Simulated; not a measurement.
# C₄HSi₄: geometry relaxation (part 1 of 4)

- system: C₄HSi₄ (slab, 9 atoms in the cell)
- method: DFT PBE, scalar-relativistic, plane waves, PAW, PAW set soft_1, spin-polarised

The structure derives from an entry of the Crystallography Open Database. The input holds or restrains some coordinates. Forces given for the steps count only the free coordinates.

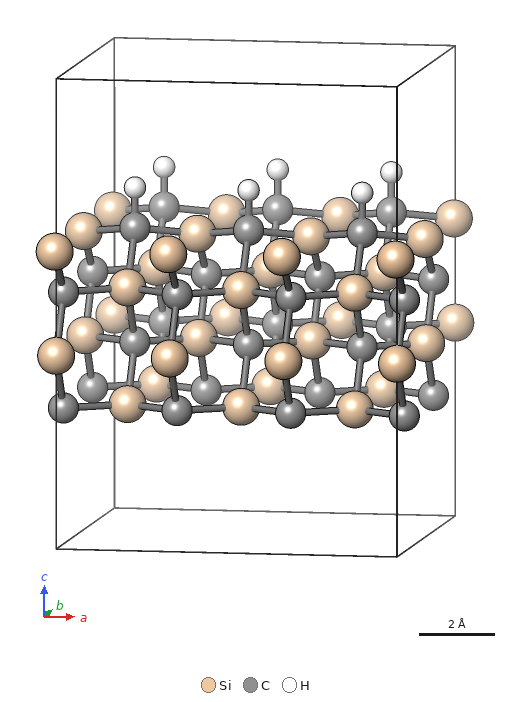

Fig. 1: The structure as given in the input (ball-and-stick view of the 3 × 2 repeat of the cell, with the vacuum cut short, seen slightly off an axis). An atom can appear more than once, as a periodic image.

Input file
```yaml
crystal:
  lattice:
    - [3.0967389835, 0.0, 0.0]
    - [0.0, 4.3794502696, 0.0]
    - [0.0, 0.0, 20.1332068295]
  atoms:
    - { symbol: Si, position: [0.5, 0.5, 0.198676745] }
    - { symbol: C, position: [0.0, 0.25, 0.198676745] }
    - { symbol: Si, position: [0.0, 0.0, 0.2755829977] }
    - { symbol: C, position: [0.5, 0.75, 0.2755829977] }
    - { symbol: Si, position: [0.5, 0.4971400051, 0.3554907352] }
    - { symbol: C, position: [0.0, 0.2559423864, 0.3541649037] }
    - { symbol: Si, position: [0.0, 0.9498903695, 0.41689525] }
    - { symbol: C, position: [0.5, 0.7547379437, 0.428804358] }
    - { symbol: H, position: [0.5, 0.7547379437, 0.4824470792], spin: 1.0 }
basis:
  ecutwfc: 420
kpoints:
  mp_grid: { grid: [9, 6, 1] }
hamiltonian:
  xc: pbe
  pseudopotentials: { kind: paw, paw: { folder: soft_1 } }
scf:
  occupations: { method: gaussian, width: 0.05 }
output:
  forces: true
  eigenvalues: true
  populations: true
  write_density: true
  write_potential: true
  elf: true
  volumetric_format: npy
magnetization:
  spin_polarized: true
relax:
  adjacent_minimum: "off"
  f_tol: 0.025
  max_steps: 16
  constraints: [{ sites: [0, 1, 2, 3, 4, 5, 6, 7] }, { sites: [8], fix: xy }]
efield:
  axis: 3
  dipole_correction: true
  ramp_width: 0.04
```

Machine: 2 threads of Intel Xeon (Granite Rapids), 32 GiB of memory available, shared host.

Launched with:
```bash
dft run input.yaml --threads 2 --pin off --max-ram 6144MiB --backend cpu --events-out ev --progress --plain --runs-dir out
```

The program's output
```
Engine: dft, x86_64-unknown-linux-gnu
Pseudopotentials: kind: paw
Pseudopotential: Si, paw, valence charge 4, recommended cutoff 420 eV (normal), [file]
Pseudopotential: C, paw, valence charge 4, recommended cutoff 420 eV (normal), [file]
Pseudopotential: H, paw, valence charge 1, recommended cutoff 420 eV (normal), [file]
Functional definition: PBE
  parameter kappa = 0.804
  parameter beta = 0.06672455060314922
  exchange = pbe_x(kappa = kappa, mu = beta*pi^2/3)
  correlation = pbe_c(beta = beta)
Crystal: 9 atoms, lattice volume = 273.047 Å³
Basis set: ecut = 420 eV, 5299 PW (Γ), exchange–correlation on 48×60×270 points (8 copies of the dense FFT grid, shifted against one another)
Bands: 26, of which v1, the nominal top of the filled ones, is band 17 counted from 1 (16 counted from 0)
Symmetry: 2 space group operations
k-points: 20 of 54 (time reversal used)
Non-local potential: Si, projectors of the file, l = 0: 2, l = 1: 2, l = 2: 1
Non-local potential: C, projectors of the file, l = 0: 2, l = 1: 2, l = 2: 1
Non-local potential: H, projectors of the file, l = 0: 2, l = 1: 1
PAW form: soft (Blöchl's): semilocal exchange-correlation on the pseudo side does not see the compensation charge
PAW one-centre angular grid: Si, 110 points (default); XC on 64 Gauss nodes
PAW one-centre angular grid: C, 110 points (default); XC on 64 Gauss nodes
PAW one-centre angular grid: H, 110 points (default); XC on 64 Gauss nodes
Initial density: superposition of atomic densities (neutral atoms: chi_scale 0, normalization atom)
Starting moments: Σ|m| = 1 μB on 1 of 9 sites
Initial wavefunctions: pseudopotential atomic-orbital guess
Functional: x = pbe(κ = 0.804, μ = 0.2195149727645171), c = pbe(β = 0.06672455060314922)
```
